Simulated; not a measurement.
Single-point calculation, with input and output: Rh12Cl (part 1 of 3)

System: Rh12Cl (slab, 13 atoms in the cell).
Method: DFT PBE+D3(BJ), scalar-relativistic, plane waves, PAW, PAW set soft_1, no spin polarisation.

The structure derives from an entry of the Crystallography Open Database. Figures and captions count atoms from 1; the log counts them from 0 in places.

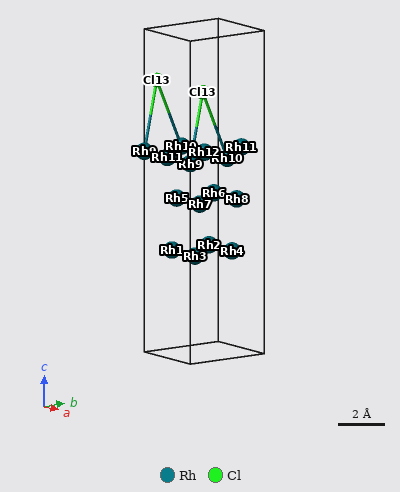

Figure 1. The input geometry (ball-and-stick view of the cell of the calculation, with the vacuum cut short, seen slightly off an axis; atoms are numbered from 1 in the order of the input).

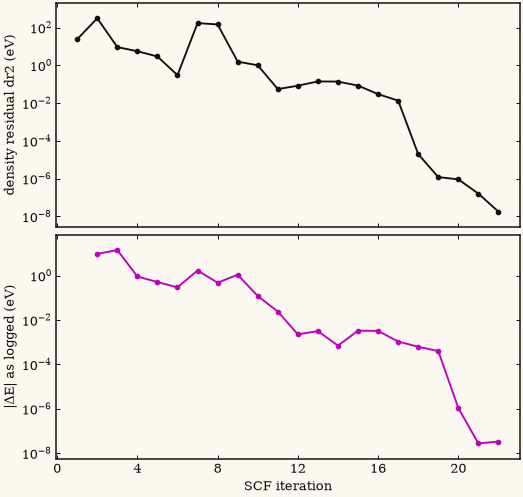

Figure 2. Convergence of the self-consistent field: density residual dr2 and size of the energy change against the SCF iteration. The residual falls unevenly and jumps up by a factor of two or more 2 times on the way down.

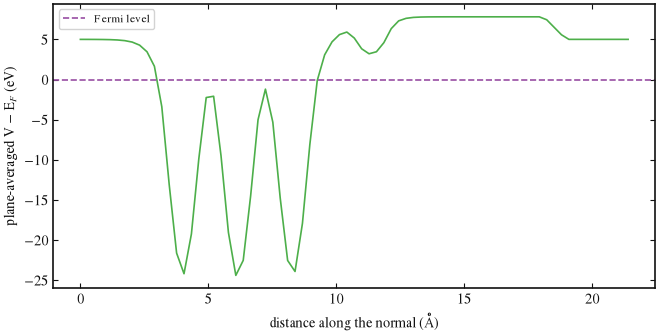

Figure 3. Plane average of the electrostatic potential energy of an electron across the cell, from the Fermi level. The vacuum level lies 7.82 eV above the Fermi level on the upper side and 5.01 eV on the lower.

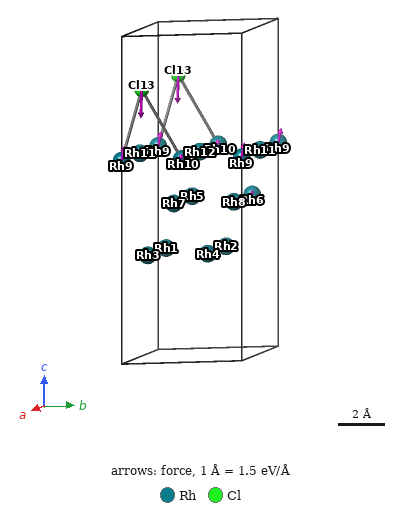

Figure 4. Forces on the atoms as pink arrows (ball-and-stick view of the cell of the calculation, with the vacuum cut short, seen slightly off an axis; bonded neighbours outside the cell are drawn too; atoms are numbered from 1 in the order of the input); the smallest are left out. The largest act on Cl13 (1.91 eV/Å); Rh9 (1.00 eV/Å). The geometry is not a stationary point of this energy.

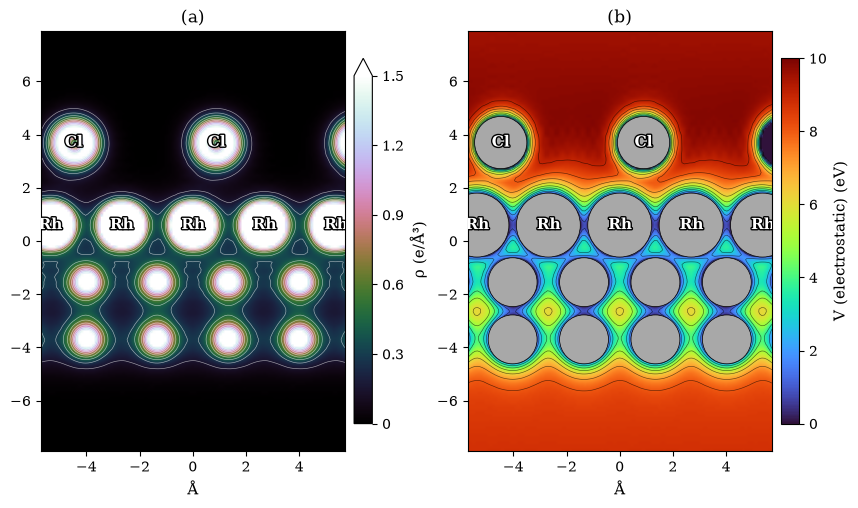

Figure 5. (a) valence pseudo-density; (b) electrostatic potential energy of an electron on the (100) plane of the calculation cell, a cut from vacuum to vacuum. Grey discs, where drawn, cover atomic cores. Atoms in the plane: Rh and Cl. Rh–Cl (3.23 Å): the density is about 0.12 e/Å³ at the midpoint. Rh–Cl (3.58 Å): the density is about 0.07 e/Å³ at the midpoint. The density dies away to nearly zero in the vacuum. The plotted fields are those of the smooth pseudo-waves, so they aren't physical inside the PAW spheres.

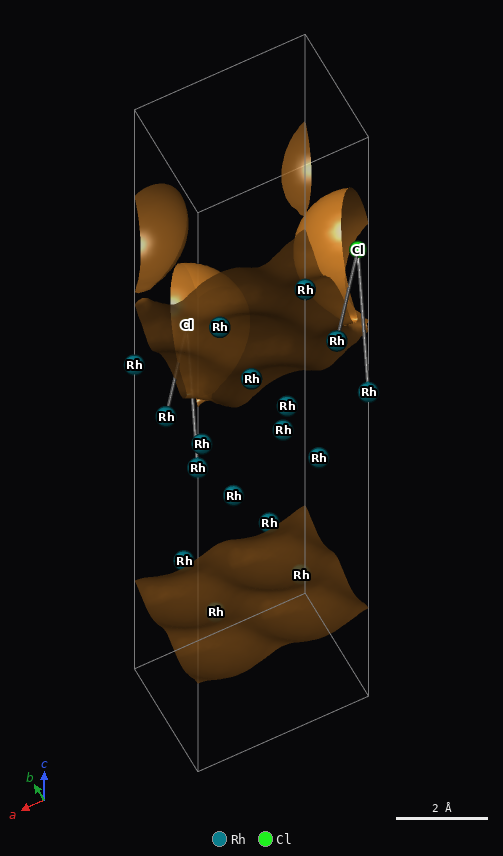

Figure 6. Isosurface of the valence pseudo-density at 0.1 e/Å³ (orange), seen at an oblique angle. Sticks mark near contacts. At this value the density is joined into sheets; it holds about 100 % of the electrons treated as valence (semicore included). It is pinched off along the Rh–Cl (3.58 Å) contacts. On the grid the lowest density along these lines, outside the cores, is 0.12 e/Å³ (Rh–Cl, 3.23 Å) and 0.07 e/Å³ (Rh–Cl, 3.58 Å).

These pictures come from the run below.

### Input
```yaml
crystal:
  lattice:
    - [5.3650160462, 0.0, 0.0]
    - [-2.6825080231, 4.6462401878, 0.0]
    - [0.0, 0.0, 21.6939918225]
  atoms:
    - { symbol: Rh, position: [0.3333333333, 0.1666666667, 0.1843828482] }
    - { symbol: Rh, position: [0.3333333333, 0.6666666667, 0.1843828482] }
    - { symbol: Rh, position: [0.8333333333, 0.1666666667, 0.1843828482] }
    - { symbol: Rh, position: [0.8333333333, 0.6666666667, 0.1843828482] }
    - { symbol: Rh, position: [0.1666666667, 0.3333333333, 0.2833554855] }
    - { symbol: Rh, position: [0.1666666667, 0.8333333333, 0.2833554855] }
    - { symbol: Rh, position: [0.6666666667, 0.3333333333, 0.2833554855] }
    - { symbol: Rh, position: [0.6666666667, 0.8333333333, 0.2833554855] }
    - { symbol: Rh, position: [0.0, 0.0, 0.3823174587] }
    - { symbol: Rh, position: [0.0, 0.5, 0.3823174587] }
    - { symbol: Rh, position: [0.5, 0.0, 0.3823174587] }
    - { symbol: Rh, position: [0.5, 0.5, 0.3823174587] }
    - { symbol: Cl, position: [0.0, 0.1666666667, 0.525214166] }
basis:
  ecutwfc: 420
kpoints:
  mp_grid: { grid: [6, 6, 1] }
hamiltonian:
  xc: pbe
  pseudopotentials: { kind: paw, paw: { folder: soft_1 } }
  dispersion: d3bj
scf:
  occupations: { method: gaussian, width: 0.1 }
output:
  forces: true
  eigenvalues: true
  write_density: true
  write_potential: true
  elf: true
  volumetric_format: npy
efield:
  axis: 3
  dipole_correction: true
  ramp_width: 0.04
```

Launched with:
```bash
dft run input.yaml --threads 2 --pin off --max-ram 6144MiB --backend cpu --events-out ev --progress --plain --runs-dir out
```

### The program's output
```
Engine: dft, x86_64-unknown-linux-gnu
Pseudopotentials: kind: paw
Pseudopotential: Rh, paw, valence charge 17, recommended cutoff 420 eV (normal), [file]
Pseudopotential: Cl, paw, valence charge 7, recommended cutoff 420 eV (normal), [file]
Functional definition: PBE
  parameter kappa = 0.804
  parameter beta = 0.06672455060314922
  exchange = pbe_x(kappa = kappa, mu = beta*pi^2/3)
  correlation = pbe_c(beta = beta)
Crystal: 13 atoms, lattice volume = 540.769 Å³
Basis set: ecut = 420 eV, 10531 PW (Γ), exchange–correlation on 72×72×300 points (8 copies of the dense FFT grid, shifted against one another)
Bands: 127, of which v1, the nominal top of the filled ones, is band 106 counted from 1 (105 counted from 0)
Symmetry: 1 space group operations
Space group: P1 (ITA 1), of the structure as read, at distance tolerance 8.1e-5 Å
k-points: 20 of 36 (time reversal used)
Non-local potential: Rh, projectors of the file, l = 0: 3, l = 1: 2, l = 2: 2, l = 3: 1
Non-local potential: Cl, projectors of the file, l = 0: 2, l = 1: 2, l = 2: 1
PAW form: soft (Blöchl's): semilocal exchange-correlation on the pseudo side does not see the compensation charge
PAW one-centre angular grid: Rh, 590 points (default); XC on 64 Gauss nodes
PAW one-centre angular grid: Cl, 110 points (default); XC on 64 Gauss nodes
Initial density: superposition of atomic densities (neutral atoms: chi_scale 0, normalization atom)
Initial wavefunctions: pseudopotential atomic-orbital guess
Functional: x = pbe(κ = 0.804, μ = 0.2195149727645171), c = pbe(β = 0.06672455060314922)
```

A run of the PBE+D3(BJ) single point behind this (13 atoms in its input) took 62 s of wall time on 2 threads of Intel Xeon 6975P-C (Granite Rapids), with a peak memory of 1.6 GiB. The host was shared with other jobs. The program was a development build.
